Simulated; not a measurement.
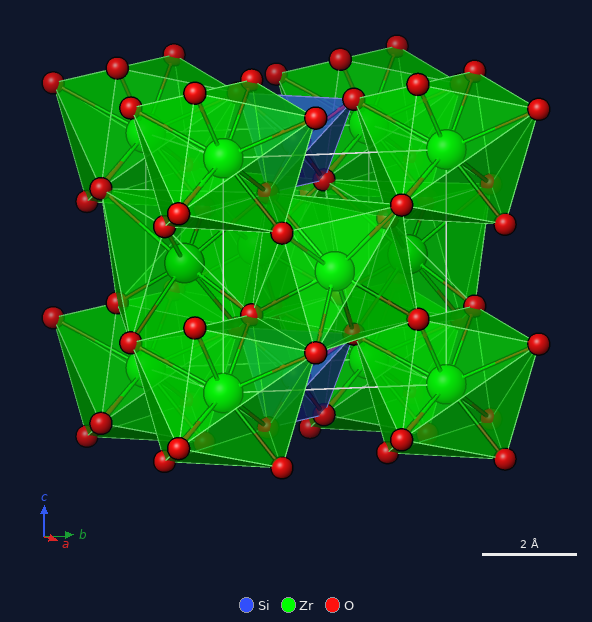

The input geometry (polyhedral view of the cell of the calculation, seen slightly off an axis; polyhedra are completed across the faces of the cell).

**Single-point calculation of Zr3SiO8**

System: Zr3SiO8 (12 atoms in the cell).
Method: DFT PBE, scalar-relativistic, plane waves, PAW, no spin polarisation.

The structure derives from a Materials Project entry. It belongs to a series of runs on one base structure; here: band edges sought over the zone.

Input file:
```yaml
crystal:
  lattice:
    - [3.5763738537, -3.5763738537, 0.0]
    - [3.5763738537, 3.5763738537, 0.0]
    - [0.0, 0.0, 5.0602536238]
  atoms:
    - { symbol: Si, position: [0.5, 0.5, 0.0] }
    - { symbol: Zr, position: [0.0, 0.0, 0.0] }
    - { symbol: Zr, position: [0.0, 0.5, 0.5] }
    - { symbol: Zr, position: [0.5, 0.0, 0.5] }
    - { symbol: O, position: [0.1951511236, 0.8048488764, 0.3049282018] }
    - { symbol: O, position: [0.8048488764, 0.1951511236, 0.3049282018] }
    - { symbol: O, position: [0.3074582671, 0.6925417329, 0.8076414022] }
    - { symbol: O, position: [0.6925417329, 0.3074582671, 0.8076414022] }
    - { symbol: O, position: [0.1951511236, 0.1951511236, 0.6950717982] }
    - { symbol: O, position: [0.8048488764, 0.8048488764, 0.6950717982] }
    - { symbol: O, position: [0.3074582671, 0.3074582671, 0.1923585978] }
    - { symbol: O, position: [0.6925417329, 0.6925417329, 0.1923585978] }
basis:
  ecutwfc: 420
kpoints:
  mp_grid: { grid: [6, 6, 4] }
  band_path: { path: [VBM, CBM], npoints: 2 }
hamiltonian:
  xc: pbe
scf:
  occupations: { method: gaussian, width: 0.02 }
output:
  forces: true
  stress: true
  eigenvalues: true
checkpoint:
  read: start.run
  write: ck
  compress: false
  write_wavefunctions: false
  write_every: 100000
```

Machine: 2 threads of Intel Xeon @ 2.90GHz (Ice Lake), 192 GiB of memory available, shared host.

Command:
```bash
dft run input.yaml --threads 2 --pin off --max-ram 5120MiB --backend cpu --events-out ev --progress --plain --runs-dir out
```

The program's output:
```
Engine: dft, x86_64-unknown-linux-gnu
Pseudopotentials: kind: paw
Pseudopotential: Si, paw, valence charge 4, recommended cutoff 420 eV (normal), Si.paw
Pseudopotential: Zr, paw, valence charge 12, recommended cutoff 420 eV (normal), Zr.paw
Pseudopotential: O, paw, valence charge 6, recommended cutoff 420 eV (normal), O.paw
Functional definition: PBE
  parameter kappa = 0.804
  parameter beta = 0.06672455060314922
  exchange = pbe_x(kappa = kappa, mu = beta*pi^2/3)
  correlation = pbe_c(beta = beta)
Crystal: 12 atoms, lattice volume = 129.446 Å³
Basis set: ecut = 420 eV, 2517 PW (Γ), exchange–correlation on 72×72×72 points (8 copies of the dense FFT grid, shifted against one another)
Bands: 56, of which v1, the nominal top of the filled ones, is band 44 counted from 1 (43 counted from 0)
Symmetry: 8 space group operations
Space group: P-42m (ITA 111), of the structure as read, at distance tolerance 5.1e-5 Å
k-points: 30 of 144 (time reversal used)
Non-local potential: Si, projectors of the file, l = 0: 2, l = 1: 2, l = 2: 2
Non-local potential: Zr, projectors of the file, l = 0: 3, l = 1: 2, l = 2: 2, l = 3: 2
Non-local potential: O, projectors of the file, l = 0: 2, l = 1: 2, l = 2: 1
PAW form: soft (Blöchl's): semilocal exchange-correlation on the pseudo side does not see the compensation charge
PAW one-centre angular grid: Si, 110 points (default); XC on 64 Gauss nodes
PAW one-centre angular grid: Zr, 590 points (default); XC on 64 Gauss nodes
PAW one-centre angular grid: O, 110 points (default); XC on 64 Gauss nodes
Initial density: read from a saved state, or passed on in memory by an earlier SCF of this step, an earlier step, the calling program or the single point that the run made first
Stability of the state it starts from, as read at its close in the unpolarized treatment: not read negative (Ritz values of 1 − χ₀K, real part plus size of imaginary part, from 1.0 to 1.8, by its mixing steps under the symmetry group of the SCF that read it)
Initial wavefunctions: pseudopotential atomic-orbital guess
Functional: x = pbe(κ = 0.804, μ = 0.2195149727645171), c = pbe(β = 0.06672455060314922)
iter 1 solved again at ethr=7.00e-8 eV; its pass at ethr=3.10e-3 eV (dr2=6.16e-5 eV) is discarded
SCF iter   1: F=—  HF=-17745.566144 eV  |F-HF|=—  |Δ(HF+E_count)|=         —  Δρ=6.11e-7  dr2=2.58e-10  ethr=7.00e-8  ⟨swp⟩=3.2  Hψ=11696  notcnv=0
eigensolver tolerance schedule: the retry pair's looser diagonalisation over-reported the residual by 238805.36 of it (diagonalisation noise at an unbounded share of the residual, at the tolerance the schedule requests for it); recorded, not acted on — ethr = c·dr2/N_el stays at c = 1.0e-1
preconditioner: auto → Resta (q_TF=auto, 2.558 Å⁻¹)  ε∞=4.3  [insulator: Δε(μ)=3.850 eV  Ē_g=16.278 eV  σ=0.020 eV  W_gap=1.00  n_scr=32 (ndim 8)  ℏωp=29.6 eV  f_vac=0.016  D(μ)=0.00/eV (n_scr^D=0)  ε∞_Penn≈4.3]
SCF iter   2: F=-17745.566144 eV  HF=-17745.566144 eV  |F-HF|=2.98e-10  |Δ(HF+E_count)|=   1.44e-8  Δρ=6.57e-7  dr2=3.70e-10  ethr=1.00e-12  ⟨swp⟩=6.9  Hψ=6183  notcnv=0
SCF 1 converged in 2 iterations: F = -17745.566144 eV  dr2 = 3.70e-10
  greatest PAW one-centre occupation: 0.995 electrons in one spin orbital (limit 2), on the Zr atom at site 3 (counted from 0), in its partial waves of l = 0
NSCF: frozen V_eff on 40 k-points
NSCF: frozen V_eff on 40 k-points
NSCF: frozen V_eff on 40 k-points
NSCF: frozen V_eff on 40 k-points
NSCF: frozen V_eff on 20 k-points
NSCF: frozen V_eff on 17 k-points
NSCF: frozen V_eff on 17 k-points
NSCF: frozen V_eff on 5 k-points
NSCF: frozen V_eff on 3 k-points
SCF converged after 2 iterations
Free energy (F): -17745.566144 eV
Harris-Foulkes:  -17745.566144 eV  (|F-HF|=2.98e-10)
Internal energy: -17745.566144 eV  (E = F + TS)
E sigma→0 (E₀):  -17745.566144 eV
Fermi energy:    12.367984 eV
--- Per-component energies (eV) ---
  E_band       = -234.442756
  E_kinetic    = 2460.227689
  E_local      = -4313.438907  (includes V_loc(G=0)·N_el)
  E_nonlocal   = 633.533294
  E_hartree    = 1447.662292
  E_xc         = -1139.343456
  E_vxc        = -1384.663807  (∫ρ·V_xc dr)
  E_paw        = -10636.830022  (= ΣΔE_a)
  E_vpaw       = -525.446633  (= ΣTr[D̂ρ^β])
  E_aug_tail   = 0.020136  (compensation charges beyond the density's cutoff)
  E_ewald      = -6197.397170
  E_smearing   = -0.000000  (= −TS)
  E_closure    = 0.000000  (closes the sum)
  Σ components = -17745.566144   (vs F -17745.566144, Δ=0.00e0)
--- Forces (eV/Å), atoms counted from 1 ---
  atom   1  Si    -0.00000000     0.00000000     0.00000000
  atom   2  Zr    -0.00000000     0.00000000     0.00000000
  atom   3  Zr    -0.00000000    -0.00000000     0.00000000
  atom   4  Zr    -0.00000000    -0.00000000     0.00000000
  atom   5  O      0.00000000     0.00043073    -0.00091007
  atom   6  O      0.00000000    -0.00043073    -0.00091007
  atom   7  O      0.00000000    -0.00057905    -0.00095930
  atom   8  O      0.00000000     0.00057905    -0.00095930
  atom   9  O     -0.00043073    -0.00000000     0.00091007
  atom  10  O      0.00043073    -0.00000000     0.00091007
  atom  11  O      0.00057905    -0.00000000     0.00095930
  atom  12  O     -0.00057905     0.00000000     0.00095930
  max |Σ_I F_I| component: 1.30e-17 eV/Å
--- Stress (GPa, compression-positive) ---
        0.056260       0.000000       0.000000
        0.000000       0.056260      -0.000000
        0.000000      -0.000000      -0.036180
  P = ⅓ Tr σ = 0.0254 GPa (0.254 kbar)
--- Band table (eV; the first three rows and the last of 30) ---
  k-point 0: bands = ["-37.3306", "-37.2798", "-37.2775", "-15.8021", "-15.8021", "-15.8021", "-15.3719", "-15.3719", "-15.3701", "-15.2222", "-15.2216", "-15.2216", "-8.2704", "-6.5661", "-6.5661", "-6.5656", "-6.1381", "-5.5083", "-5.5072", "-5.5072", "3.8718", "5.4662", "5.4663", "5.7086", "5.7086", "5.7087", "6.3279", "6.3307", "6.3307", "6.9456", "7.8776", "7.8785", "7.8785", "8.8958", "8.8992", "9.0457", "9.0469", "9.0469", "9.2586", "9.2586", "9.2615", "10.4049", "10.4057", "10.4057", "14.2927", "14.2978", "15.4953", "15.9407", "15.9430", "16.1794", "16.1805", "16.1805", "16.2032", "17.4528", "17.4528", "17.4557"]
  k-point 1: bands = ["-37.3238", "-37.2866", "-37.2774", "-15.7599", "-15.7599", "-15.7304", "-15.3967", "-15.3967", "-15.3720", "-15.3193", "-15.2436", "-15.2436", "-8.0750", "-6.7425", "-6.5823", "-6.5823", "-6.0152", "-5.6525", "-5.4823", "-5.4823", "3.7339", "5.3310", "5.6765", "5.6765", "5.7759", "5.8430", "6.6066", "6.6066", "6.7531", "7.4812", "7.6694", "7.7308", "7.7308", "8.4987", "8.5638", "8.6855", "8.6855", "8.8263", "9.3347", "9.4200", "9.4200", "10.0150", "10.4219", "10.4219", "14.3776", "14.4083", "15.3096", "15.7685", "15.9203", "16.2868", "16.4438", "16.4438", "16.7721", "17.3769", "17.3769", "17.6252"]
  k-point 2: bands = ["-37.3121", "-37.2982", "-37.2774", "-15.7048", "-15.7048", "-15.5725", "-15.5022", "-15.4393", "-15.4393", "-15.3738", "-15.2609", "-15.2609", "-7.8079", "-6.9663", "-6.5979", "-6.5979", "-5.8701", "-5.8417", "-5.4582", "-5.4582", "3.6144", "4.9860", "5.6690", "5.6690", "6.5103", "6.6526", "6.9167", "6.9167", "7.0761", "7.0980", "7.6316", "7.6485", "7.6485", "7.6758", "8.2819", "8.2819", "8.7857", "8.9774", "9.0894", "9.3864", "9.4913", "9.4913", "10.4431", "10.4431", "14.4771", "14.5501", "15.1045", "15.8781", "15.9067", "16.2474", "16.6958", "16.6958", "17.3644", "17.6107", "17.6107", "17.7632"]
  k-point 29: bands = ["-37.2981", "-37.2946", "-37.2946", "-16.0086", "-15.6658", "-15.6658", "-15.6653", "-15.2644", "-15.2644", "-15.2631", "-15.2101", "-15.2079", "-7.8955", "-6.6818", "-6.6817", "-6.6817", "-5.9184", "-5.9184", "-5.9179", "-5.0683", "4.2283", "5.9509", "5.9510", "5.9510", "6.5250", "6.5250", "6.5257", "6.7786", "6.7798", "6.7798", "7.1272", "7.1315", "7.6799", "8.4198", "8.4207", "8.4207", "8.9986", "8.9989", "9.2621", "9.2621", "9.2632", "9.9523", "9.9523", "9.9545", "14.6811", "14.6832", "14.6832", "15.5344", "15.5378", "15.5378", "16.5014", "16.5014", "16.5043", "16.8072", "17.0758", "17.0773"]
```

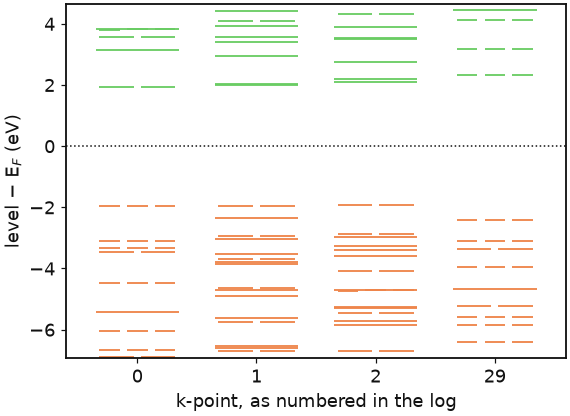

Kohn–Sham levels near the Fermi level (dotted) at the few k-points that the log prints; levels within 0.02 eV of each other stand side by side. Among these points the highest filled and lowest empty levels are 3.85 eV apart, which is the gap on the mesh.

Summary:

| quantity | value |
| --- | --- |
| outcome | converged |
| space group (tolerance 0.01 Å) | P-43m (215) |
| electrons treated | 88 |
| free energy | −17745.5661 eV |
| Fermi energy | 12.368 eV |
| gap on the k-point mesh | 3.85 eV |
| gap on the band path | 3.85 eV |
| pressure | 0.03 GPa |
| largest force (length of the vector) | 0.001 eV/Å |
| wall time | 38 s (CPU time 75 s) |
| peak memory | 0.54 GiB |
